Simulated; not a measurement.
# Neighbours in SrPtAs, shell by shell

SrPtAs (space group P6₃/mmc, No. 194); a = 4.207 Å and c = 8.773 Å. This is the relaxed structure, by LDA.

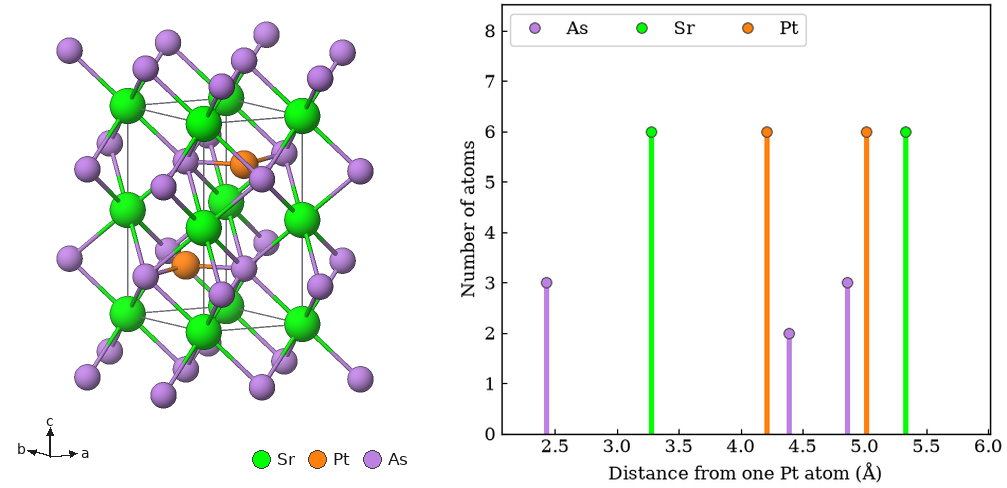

Counting outward from one Pt, the atoms come in shells: 3 As at 2.43 Å, 6 Sr at 3.27 Å, 6 Pt at 4.21 Å and 2 As at 4.39 Å. These are the distances at which a pair distribution function of the crystal peaks. The nearest other Pt atoms lie 4.21 Å away, 1.73 times as far as the first shell.

| distance (Å) | element | atoms |
| --- | --- | --- |
| 2.429 | As | 3 |
| 3.273 | Sr | 6 |
| 4.207 | Pt | 6 |
| 4.386 | As | 2 |
| 4.858 | As | 3 |
| 5.014 | Pt | 6 |
| 5.330 | Sr | 6 |

Measured cost: 55 s on 4 threads of Arm Neoverse V1, shared host (cell relaxation, LDA, SrAsPt, 6 atoms, k-mesh 12×12×6, cutoff 420 eV).
